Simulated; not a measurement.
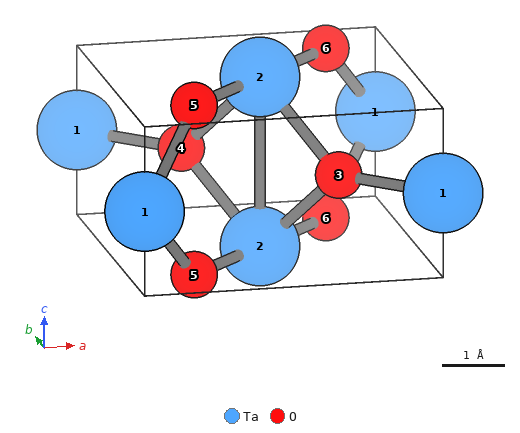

*The structure as given in the input (ball-and-stick view of the cell of the calculation, seen slightly off an axis; atoms are numbered from 1 in the order of the input). An atom can appear more than once, as a periodic image.*

## Geometry relaxation, with input and output: TaO₂

TaO₂ (6 atoms in the cell), computed with DFT PBEsol, scalar-relativistic, plane waves, PAW, PAW set soft_1, no spin polarisation.

The structure derives from a Materials Project entry. Figures and captions count atoms from 1; the log counts them from 0 in places.

**The input**
```yaml
crystal:
  lattice:
    - [5.007146, 0.0, 0.0]
    - [0.0, 5.007146, 0.0]
    - [0.0, 0.0, 2.876101]
  atoms:
    - { symbol: Ta, position: [0.0, 0.0, 0.5] }
    - { symbol: Ta, position: [0.5, 0.5, 0.0] }
    - { symbol: O, position: [0.714724, 0.285276, 0.5] }
    - { symbol: O, position: [0.285276, 0.714724, 0.5] }
    - { symbol: O, position: [0.214724, 0.214724, 0.0] }
    - { symbol: O, position: [0.785276, 0.785276, 0.0] }
basis:
  ecutwfc: 520.0
kpoints:
  mp_grid: { grid: [4, 4, 8] }
hamiltonian:
  xc: pbesol
  pseudopotentials: { kind: paw, paw: { folder: soft_1 } }
scf:
  occupations: { method: gaussian, width: 0.1 }
output:
  forces: true
  stress: true
  eigenvalues: true
relax:
  adjacent_minimum: "off"
  f_tol: 0.05
  max_steps: 80
  cell: { stress_tol: 0.5 }
```

Machine: 4 threads of Arm Neoverse V2, 24 GiB of memory available, shared host.

Command:
```bash
dft run input.yaml --threads 4 --pin off --max-ram 8192MiB --backend cpu --events-out ev --progress --plain --runs-dir out
```

**Log**
```
Warning: [file] the record states the generating functional pbe (its physics header spells it `PBE`), which answers neither for hamiltonian.xc's functional nor for the pbesol family's — results may be inconsistent (PPs are generated against a specific XC)
Warning: [file] the record states the generating functional pbe (its physics header spells it `PBE`), which answers neither for hamiltonian.xc's functional nor for the pbesol family's — results may be inconsistent (PPs are generated against a specific XC)
Engine: dft, aarch64-unknown-linux-gnu
Pseudopotentials: kind: paw
Pseudopotential: Ta, paw, valence charge 13, recommended cutoff 420 eV (normal), [file]
Pseudopotential: O, paw, valence charge 6, recommended cutoff 420 eV (normal), [file]
Functional definition: PBEsol
  exchange = pbesol_x
  correlation = pbesol_c
Crystal: 6 atoms, lattice volume = 72.108 Å³
Basis set: ecut = 520 eV, 1967 PW (Γ), exchange–correlation on 80×80×48 points (8 copies of the dense FFT grid, shifted against one another)
Bands: 31, of which v1, the nominal top of the filled ones, is band 25 counted from 1 (24 counted from 0)
Symmetry: 16 space group operations
Space group: P42/mnm (ITA 136), of the structure as read, at distance tolerance 4.2e-5 Å
k-points: 30 of 128
Non-local potential: Ta, projectors of the file, l = 0: 3, l = 1: 2, l = 2: 2, l = 3: 1
Non-local potential: O, projectors of the file, l = 0: 2, l = 1: 2, l = 2: 1
PAW form: soft (Blöchl's): semilocal exchange-correlation on the pseudo side does not see the compensation charge
PAW frozen core: Ta, regenerated for the run's functional, and the local potential with it (the file was generated under x = pbe(κ = 0.804, μ = 0.2195149727645171), c = pbe(β = 0.06672455060314922))
PAW frozen core: O, regenerated for the run's functional, and the local potential with it (the file was generated under x = pbe(κ = 0.804, μ = 0.2195149727645171), c = pbe(β = 0.06672455060314922))
PAW one-centre angular grid: Ta, 590 points (default); XC on 64 Gauss nodes
PAW one-centre angular grid: O, 110 points (default); XC on 64 Gauss nodes
Initial density: superposition of atomic densities (chi_scale 0.1, normalization cell, long waves kept (reshape's long-wave potential 0.00 eV rms))
Initial wavefunctions: pseudopotential atomic-orbital guess
Functional: x = pbesol(κ = 0.804, μ = 0.12345679012345678), c = pbesol(β = 0.046)
SCF iter   1: F=—  HF=-21864.142380 eV  |F-HF|=—  |Δ(HF+E_count)|=         —  Δρ=5.29e-2  dr2=1.52e0  ethr=3.10e-3  ⟨swp⟩=5.2  Hψ=3888  notcnv=0  defer=3
preconditioner: auto → Kerker (q_TF=auto, 2.567 Å⁻¹)  [metal: Δε(μ)=0.041 eV  Ē_g=10.951 eV  σ=0.100 eV  W_gap=0.23  n_scr=22 (ndim 8)  ℏωp=25.5 eV  f_vac=0.000  D(μ)=2.27/eV (n_scr^D=10)]
SCF iter   2: F=—  HF=-21864.034266 eV  |F-HF|=—  |Δ(HF+E_count)|=   1.08e-1  Δρ=3.10e-2  dr2=6.61e-1  ethr=3.04e-3  ⟨swp⟩=2.0  Hψ=1307  notcnv=0  defer=27
SCF iter   3: F=—  HF=-21863.916704 eV  |F-HF|=—  |Δ(HF+E_count)|=   1.18e-1  Δρ=1.37e-2  dr2=1.27e-1  ethr=1.32e-3  ⟨swp⟩=2.1  Hψ=1556  notcnv=0  defer=31
SCF iter   4: F=—  HF=-21863.898289 eV  |F-HF|=—  |Δ(HF+E_count)|=   1.84e-2  Δρ=4.39e-3  dr2=2.08e-2  ethr=2.53e-4  ⟨swp⟩=2.3  Hψ=1518  notcnv=0  defer=31
SCF iter   5: F=—  HF=-21863.901848 eV  |F-HF|=—  |Δ(HF+E_count)|=   3.56e-3  Δρ=1.30e-3  dr2=1.17e-3  ethr=4.16e-5  ⟨swp⟩=2.5  Hψ=1437  notcnv=0  defer=32
SCF iter   6: F=—  HF=-21863.902816 eV  |F-HF|=—  |Δ(HF+E_count)|=   9.69e-4  Δρ=3.26e-4  dr2=1.02e-4  ethr=2.34e-6  ⟨swp⟩=2.0  Hψ=1231  notcnv=0  defer=32
SCF iter   7: F=—  HF=-21863.902908 eV  |F-HF|=—  |Δ(HF+E_count)|=   9.10e-5  Δρ=6.78e-5  dr2=2.86e-6  ethr=2.04e-7  ⟨swp⟩=2.0  Hψ=1317  notcnv=0  defer=32
SCF iter   8: F=—  HF=-21863.902871 eV  |F-HF|=—  |Δ(HF+E_count)|=   3.65e-5  Δρ=1.40e-5  dr2=1.22e-7  ethr=5.72e-9  ⟨swp⟩=2.0  Hψ=1364  notcnv=0  defer=32
SCF iter   9: F=-21863.902871 eV  HF=-21863.902871 eV  |F-HF|=1.03e-9  |Δ(HF+E_count)|=   4.96e-8  Δρ=1.91e-6  dr2=1.89e-9  ethr=2.00e-10  ⟨swp⟩=9.5  Hψ=3766  notcnv=0
SCF 1 converged in 9 iterations: F = -21863.902871 eV  dr2 = 1.89e-9
  greatest PAW one-centre occupation: 0.999 electrons in one spin orbital (limit 2), on the Ta atom at site 1 (counted from 0), in its partial waves of l = 0
relax step   1: F+E_penalty+E_count = -21863.90287110 eV  Δ(F+E_penalty+E_count) = +0.000e0 eV  max|allowed force component| = 1.639e-1 eV/Å  Δτ_max = 0.0000 Å  P = -8.657 GPa  Ω = 72.108 Å³  (9 SCF iters, dr2 threshold 1.00e-7 eV, accepted)
Crystal: 6 atoms, lattice volume = 69.234 Å³
Basis set: ecut = 520 eV, 1831 PW (Γ), exchange–correlation on 80×80×48 points (8 copies of the dense FFT grid, shifted against one another)
Initial density: handed on by an earlier stage of this run
Initial wavefunctions: those handed on with the density
iter 1 solved again at ethr=4.77e-5 eV; its pass at ethr=3.10e-3 eV (dr2=2.38e-2 eV) is discarded
SCF iter   1: F=—  HF=-21863.976537 eV  |F-HF|=—  |Δ(HF+E_count)|=         —  Δρ=6.06e-3  dr2=2.45e-2  ethr=4.77e-5  ⟨swp⟩=1.1  Hψ=5225  notcnv=0
preconditioner: auto → LDOS  [metal: Δε(μ)=0.032 eV  Ē_g=11.517 eV  σ=0.100 eV  W_gap=0.18  n_scr=22 (ndim 8)  ℏωp=26.0 eV  f_vac=0.029  D(μ)=1.89/eV (n_scr^D=10)  β→1.0]
SCF iter   2: F=—  HF=-21863.969890 eV  |F-HF|=—  |Δ(HF+E_count)|=   6.65e-3  Δρ=5.46e-3  dr2=1.25e-2  ethr=4.77e-5  ⟨swp⟩=2.3  Hψ=1710  notcnv=0
SCF iter   3: F=—  HF=-21863.967009 eV  |F-HF|=—  |Δ(HF+E_count)|=   2.88e-3  Δρ=1.41e-3  dr2=9.92e-4  ethr=2.51e-5  ⟨swp⟩=2.0  Hψ=1425  notcnv=0
SCF iter   4: F=—  HF=-21863.966826 eV  |F-HF|=—  |Δ(HF+E_count)|=   1.83e-4  Δρ=2.02e-4  dr2=2.24e-5  ethr=1.98e-6  ⟨swp⟩=2.0  Hψ=1364  notcnv=0
SCF iter   5: F=—  HF=-21863.966790 eV  |F-HF|=—  |Δ(HF+E_count)|=   3.59e-5  Δρ=4.16e-5  dr2=7.54e-7  ethr=4.49e-8  ⟨swp⟩=2.0  Hψ=1439  notcnv=0
SCF iter   6: F=-21863.966791 eV  HF=-21863.966791 eV  |F-HF|=1.62e-8  |Δ(HF+E_count)|=   6.46e-7  Δρ=7.48e-6  dr2=1.81e-8  ethr=1.20e-9  ⟨swp⟩=5.7  Hψ=3811  notcnv=0
SCF 2 converged in 6 iterations: F = -21863.966791 eV  dr2 = 1.81e-8
relax step   2: F+E_penalty+E_count = -21863.96679095 eV  Δ(F+E_penalty+E_count) = -6.392e-2 eV  max|allowed force component| = 2.143e-2 eV/Å  Δτ_max = 0.0021 Å  P = +2.097 GPa  Ω = 69.234 Å³  energy of the carried Pulay correction = +2.445e-4 eV  (6 SCF iters, dr2 threshold 6.00e-7 eV, accepted)
Crystal: 6 atoms, lattice volume = 69.789 Å³
Basis set: ecut = 520 eV, 1855 PW (Γ), exchange–correlation on 80×80×48 points (8 copies of the dense FFT grid, shifted against one another)
iter 1 solved again at ethr=2.85e-6 eV; its pass at ethr=3.10e-3 eV (dr2=1.42e-3 eV) is discarded
SCF iter   1: F=—  HF=-21863.971479 eV  |F-HF|=—  |Δ(HF+E_count)|=         —  Δρ=1.34e-3  dr2=1.21e-3  ethr=2.85e-6  ⟨swp⟩=2.2  Hψ=5276  notcnv=0
preconditioner: auto → LDOS  [metal: Δε(μ)=0.035 eV  Ē_g=11.469 eV  σ=0.100 eV  W_gap=0.19  n_scr=22 (ndim 8)  ℏωp=25.9 eV  f_vac=0.037  D(μ)=1.89/eV (n_scr^D=10)  β→1.0]
SCF iter   2: F=—  HF=-21863.971112 eV  |F-HF|=—  |Δ(HF+E_count)|=   3.67e-4  Δρ=9.49e-4  dr2=4.12e-4  ethr=2.43e-6  ⟨swp⟩=2.0  Hψ=1473  notcnv=0
SCF iter   3: F=—  HF=-21863.970974 eV  |F-HF|=—  |Δ(HF+E_count)|=   1.38e-4  Δρ=3.21e-4  dr2=5.01e-5  ethr=8.23e-7  ⟨swp⟩=2.0  Hψ=1431  notcnv=0
SCF iter   4: F=—  HF=-21863.970963 eV  |F-HF|=—  |Δ(HF+E_count)|=   1.04e-5  Δρ=4.18e-5  dr2=8.71e-7  ethr=1.00e-7  ⟨swp⟩=2.0  Hψ=1378  notcnv=0
SCF iter   5: F=-21863.970964 eV  HF=-21863.970964 eV  |F-HF|=3.10e-8  |Δ(HF+E_count)|=   3.64e-7  Δρ=9.86e-6  dr2=4.46e-8  ethr=1.20e-9  ⟨swp⟩=5.7  Hψ=3784  notcnv=0
SCF 3 converged in 5 iterations: F = -21863.970964 eV  dr2 = 4.46e-8
relax step   3: F+E_penalty+E_count = -21863.97096388 eV  Δ(F+E_penalty+E_count) = -4.173e-3 eV  max|allowed force component| = 1.474e-2 eV/Å  Δτ_max = 0.0037 Å  P = -0.054 GPa  Ω = 69.789 Å³  energy of the carried Pulay correction = +1.965e-4 eV  (5 SCF iters, dr2 threshold 6.00e-7 eV, accepted)
Initial wavefunctions: pseudopotential atomic-orbital guess (no wavefunctions were taken with the density)
iter 1 solved again at ethr=3.29e-9 eV; its pass at ethr=3.10e-3 eV (dr2=1.64e-6 eV) is discarded
SCF iter   1: F=—  HF=-21863.970777 eV  |F-HF|=—  |Δ(HF+E_count)|=         —  Δρ=3.41e-5  dr2=1.13e-7  ethr=3.29e-9  ⟨swp⟩=4.0  Hψ=7053  notcnv=0
preconditioner: auto → LDOS  [metal: Δε(μ)=0.035 eV  Ē_g=11.465 eV  σ=0.100 eV  W_gap=0.20  n_scr=22 (ndim 8)  ℏωp=25.9 eV  f_vac=0.036  D(μ)=1.89/eV (n_scr^D=10)  β→1.0]
SCF iter   2: F=-21863.970734 eV  HF=-21863.970734 eV  |F-HF|=1.67e-10  |Δ(HF+E_count)|=   4.27e-5  Δρ=3.66e-6  dr2=4.65e-9  ethr=1.20e-11  ⟨swp⟩=5.5  Hψ=4718  notcnv=0
SCF 4 converged in 2 iterations: F = -21863.970734 eV  dr2 = 4.65e-9
relax step   4: F+E_penalty+E_count = -21863.97073399 eV  Δ(F+E_penalty+E_count) = +2.299e-4 eV  max|allowed force component| = 1.470e-2 eV/Å  Δτ_max = 0.0000 Å  P = -0.050 GPa  Ω = 69.789 Å³  stress off target by 4.62e-1 GPa  SCF on the basis re-selected at this cell (its energy is not comparable with the rows above)  (2 SCF iters)
```

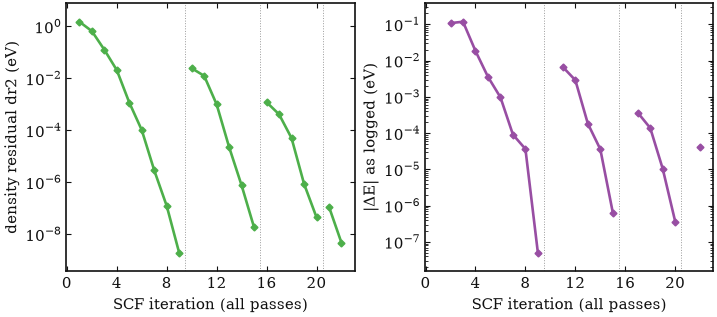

*Convergence of the self-consistent field: density residual dr2 and size of the energy change against the SCF iteration. The dotted lines part the SCF passes of the relaxation: geometry steps, rejected trials and re-solves on a re-selected basis.*

The passes take 9, 6, 5 and 2 iterations.

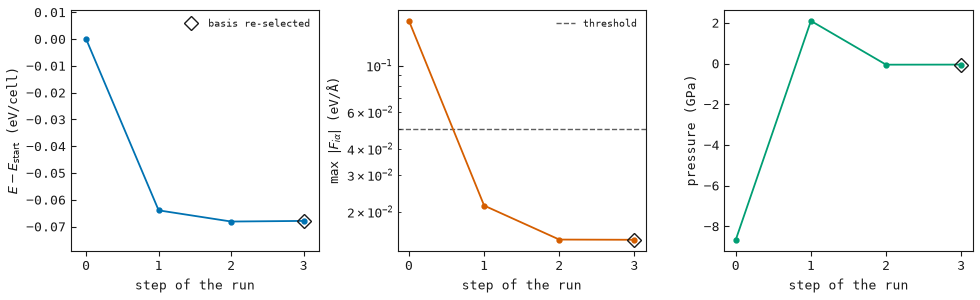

*Progress of the relaxation, step by step (the first geometry is step 0 here and step 1 in the log).*

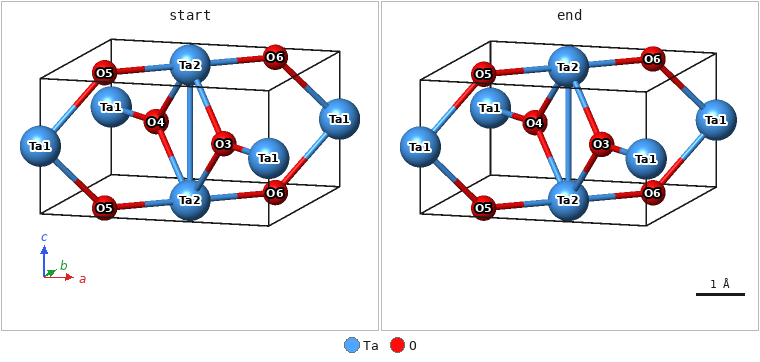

*Before (left) and after (right) the relaxation, at one scale (ball-and-stick view of the cell of the calculation, seen slightly off an axis).*

The energy falls by 68.1 meV per cell of the calculation in 2 geometry steps. Largest force component: 0.16 eV/Å at the start, 0.015 eV/Å at the end. The pressure goes from −8.66 to −0.05 GPa. The largest moves relative to the cell, 0.006 Å, are those of O3, O4, O5 and O6. Ta stays in place. Cell: a = b 5.007 → 4.952 Å (−1.1 %), c 2.876 → 2.846 Å (−1.1 %). Volume −3.2 %. Among the contacts that change: Ta1–Ta1 2.876 → 2.846 Å, Ta1–O5 2.093 → 2.066 Å, Ta1–O3 2.020 → 2.004 Å. The space group stays P4_2/mnm (No. 136). A last SCF at the same geometry on a re-selected plane-wave basis shifts the energy by +0.2 meV per cell of the calculation. (Atoms are counted from 1 in the order of the input.)

```
basis re-selected at this cell: Δ(F+E_penalty+E_count) = +2.299e-4 eV, ΔP = +0.004 GPa vs the last step (what re-selecting the basis moved, of the pressure what is left beyond the Pulay correction that the steps carried, after the strain that the cell walked since its last selection, with what the two solves' SCF thresholds leave and, on support functions, any second-order correction that the steps lacked; it is no measure of the basis error at this ecutwfc). This SCF's stress stands 4.62e-1 GPa from its target on what of the cell is left free (relax.cell.stress_tol is 5.00e-1 GPa) and its largest allowed force component is 1.47e-2 eV/Å (relax.f_tol is 5.00e-2 eV/Å): within both
SCF converged after 2 iterations
Free energy (F): -21863.970734 eV
Harris-Foulkes:  -21863.970734 eV  (|F-HF|=1.67e-10)
Internal energy: -21863.961278 eV  (E = F + TS)
E sigma→0 (E₀):  -21863.966006 eV
Entropy (-TS):   -0.009456 eV (-1.576 meV/atom)
Fermi energy:    13.643397 eV
--- Per-component energies (eV) ---
  E_band       = -339.079876
  E_kinetic    = 1455.416496
  E_local      = -2813.628233  (includes V_loc(G=0)·N_el)
  E_nonlocal   = 196.310652
  E_hartree    = 1016.955888
  E_xc         = -918.179269
  E_vxc        = -826.945454  (∫ρ·V_xc dr)
  E_paw        = -16991.651945  (= ΣΔE_a)
  E_vpaw       = -384.149004  (= ΣTr[D̂ρ^β])
  E_aug_tail   = 0.000882  (compensation charges beyond the density's cutoff)
  E_ewald      = -3809.754325
  E_core_change = 0.568577  (= ΣΔE_core)
  E_smearing   = -0.009456  (= −TS)
  E_closure    = -0.000000  (closes the sum)
  Σ components = -21863.970734   (vs F -21863.970734, Δ=0.00e0)
--- Forces (eV/Å), atoms counted from 1 ---
  atom   1  Ta    -0.00000000    -0.00000000     0.00000000
  atom   2  Ta    -0.00000000    -0.00000000    -0.00000000
  atom   3  O     -0.01470217     0.01470217     0.00000000
  atom   4  O      0.01470217    -0.01470217    -0.00000000
  atom   5  O     -0.01470217    -0.01470217     0.00000000
  atom   6  O      0.01470217     0.01470217    -0.00000000
  max |Σ_I F_I| component: 6.94e-18 eV/Å
--- Stress (GPa, compression-positive) ---
        0.155612       0.000000       0.000000
        0.000000       0.155612       0.000000
        0.000000       0.000000      -0.461753
  P = ⅓ Tr σ = -0.0502 GPa (-0.502 kbar)
--- Band table (eV; the first three rows and the last of 30) ---
  k-point 0: bands = ["-55.9090", "-55.9037", "-22.7281", "-22.7281", "-22.4193", "-22.4193", "-22.0386", "-22.0060", "-7.6151", "-6.6919", "-5.6210", "-5.6210", "4.0774", "4.6189", "5.2813", "7.4449", "7.4449", "7.9372", "7.9372", "9.1760", "9.6023", "9.6023", "9.8943", "10.4010", "11.8497", "12.2391", "14.0958", "15.4260", "15.4260", "16.5313", "17.8271"]
  k-point 1: bands = ["-55.9003", "-55.8954", "-22.7082", "-22.7082", "-22.3949", "-22.3949", "-22.1926", "-22.1642", "-7.4193", "-6.5584", "-5.7136", "-5.7136", "4.4455", "4.8892", "5.4840", "6.8041", "6.8041", "8.4500", "8.5049", "8.5049", "9.1426", "9.3732", "9.3732", "10.3347", "12.4804", "12.8206", "14.0534", "15.1109", "15.1109", "17.2325", "17.7013"]
  k-point 2: bands = ["-55.8793", "-55.8755", "-22.6613", "-22.6613", "-22.5490", "-22.5301", "-22.3335", "-22.3335", "-6.9335", "-6.2565", "-5.9436", "-5.9436", "5.3303", "5.4858", "6.0739", "6.2741", "6.2741", "7.1550", "7.8080", "8.5801", "8.5801", "8.9781", "8.9781", "9.9987", "13.9514", "14.0869", "14.3339", "14.8391", "14.8391", "17.0756", "18.6758"]
  k-point 29: bands = ["-55.8483", "-55.8483", "-23.0167", "-23.0167", "-22.5989", "-22.5989", "-22.2420", "-22.2420", "-6.3329", "-6.3329", "-5.9672", "-5.9672", "5.7079", "5.7079", "5.8197", "5.8197", "6.7582", "6.7582", "6.9839", "6.9839", "8.9304", "8.9304", "9.7161", "9.7161", "14.3014", "14.3014", "14.7394", "14.7394", "18.0035", "18.0035", "19.9048"]
--- Relaxed structure (3 steps of the walk, 3 accepted, 1 SCFs on fresh bases) ---
  F+E_penalty+E_count = -21863.97073399 eV   max|allowed force component| = 1.470e-2 eV/Å   (the final SCF, on the basis selected at the relaxed cell)
  cell:  # Å, volume = 69.7892 Å³
    - [4.952305807283673, 9.846717000961561e-34, 0.0]
    - [9.846717000961561e-34, 4.952305807283673, 0.0]
    - [0.0, 0.0, 2.8455955564568325]
  atoms:
    - { symbol: Ta, position: [-2.887079579160146e-20, -5.769544000875657e-35, 0.5000000000000001] }
    - { symbol: Ta, position: [0.5, 0.5, 0.0] }
    - { symbol: O, position: [0.7139024412252156, 0.2860975587747845, 0.5000000000000001] }
    - { symbol: O, position: [0.2860975587747845, 0.7139024412252156, 0.5000000000000001] }
    - { symbol: O, position: [0.21390244122521557, 0.21390244122521557, 0.0] }
    - { symbol: O, position: [0.7860975587747845, 0.7860975587747845, 0.0] }
```

**Trajectory as extended XYZ (Å, eV, eV/Å), 4 frames, from step=1 to step=4**
```
6
Lattice="5.0071 0.0000 0.0000 0.0000 5.0071 0.0000 0.0000 0.0000 2.8761" Properties=species:S:1:pos:R:3:forces:R:3 step=1 energy=-21863.90287 pressure_GPa=-8.66
Ta    0.0000    0.0000    1.4381    0.0000   0.0000   0.0000
Ta    2.5036    2.5036    0.0000    0.0000   0.0000   0.0000
O     3.5787    1.4284    1.4381   -0.1639   0.1639   0.0000
O     1.4284    3.5787    1.4381    0.1639  -0.1639   0.0000
O     1.0752    1.0752    0.0000   -0.1639  -0.1639   0.0000
O     3.9320    3.9320    0.0000    0.1639   0.1639   0.0000
6
Lattice="4.9498 0.0000 0.0000 0.0000 4.9498 0.0000 0.0000 0.0000 2.8258" Properties=species:S:1:pos:R:3:forces:R:3 step=2 energy=-21863.96679 pressure_GPa=2.10
Ta    0.0000    0.0000    1.4129    0.0000   0.0000   0.0000
Ta    2.4749    2.4749    0.0000    0.0000   0.0000   0.0000
O     3.5363    1.4136    1.4129   -0.0214   0.0214   0.0000
O     1.4136    3.5363    1.4129    0.0214  -0.0214   0.0000
O     1.0613    1.0613    0.0000   -0.0214  -0.0214   0.0000
O     3.8885    3.8885    0.0000    0.0214   0.0214   0.0000
6
Lattice="4.9523 0.0000 0.0000 0.0000 4.9523 0.0000 0.0000 0.0000 2.8456" Properties=species:S:1:pos:R:3:forces:R:3 step=3 energy=-21863.97096 pressure_GPa=-0.05
Ta    0.0000    0.0000    1.4228    0.0000   0.0000   0.0000
Ta    2.4762    2.4762    0.0000    0.0000   0.0000   0.0000
O     3.5355    1.4168    1.4228   -0.0147   0.0147   0.0000
O     1.4168    3.5355    1.4228    0.0147  -0.0147   0.0000
O     1.0593    1.0593    0.0000   -0.0147  -0.0147   0.0000
O     3.8930    3.8930    0.0000    0.0147   0.0147   0.0000
6
Lattice="4.9523 0.0000 0.0000 0.0000 4.9523 0.0000 0.0000 0.0000 2.8456" Properties=species:S:1:pos:R:3:forces:R:3 step=4 energy=-21863.97073 pressure_GPa=-0.05
Ta    0.0000    0.0000    1.4228    0.0000   0.0000   0.0000
Ta    2.4762    2.4762    0.0000    0.0000   0.0000   0.0000
O     3.5355    1.4168    1.4228   -0.0147   0.0147   0.0000
O     1.4168    3.5355    1.4228    0.0147  -0.0147   0.0000
O     1.0593    1.0593    0.0000   -0.0147  -0.0147   0.0000
O     3.8930    3.8930    0.0000    0.0147   0.0147   0.0000
```

**Results in brief**

| quantity | value |
| --- | --- |
| outcome | converged |
| space group (tolerance 0.01 Å) | P4₂/mnm (136) |
| electrons treated | 50 |
| free energy | −21863.9707 eV |
| Fermi energy | 13.643 eV |
| gap on the k-point mesh | none (metallic) |
| pressure | −0.05 GPa |
| final volume | 69.79 Å³ |
| largest force (length of the vector) at the end | 0.021 eV/Å |
| final cell | a = 4.952 Å, b = 4.952 Å, c = 2.846 Å, α = 90.00°, β = 90.00°, γ = 90.00° |
| wall time | 5.4 s (CPU time 20 s) |
| peak memory | 0.44 GiB |

Warnings of the run: the PAW datasets were made with another functional. Spin–orbit coupling is left out, which matters for Ta.
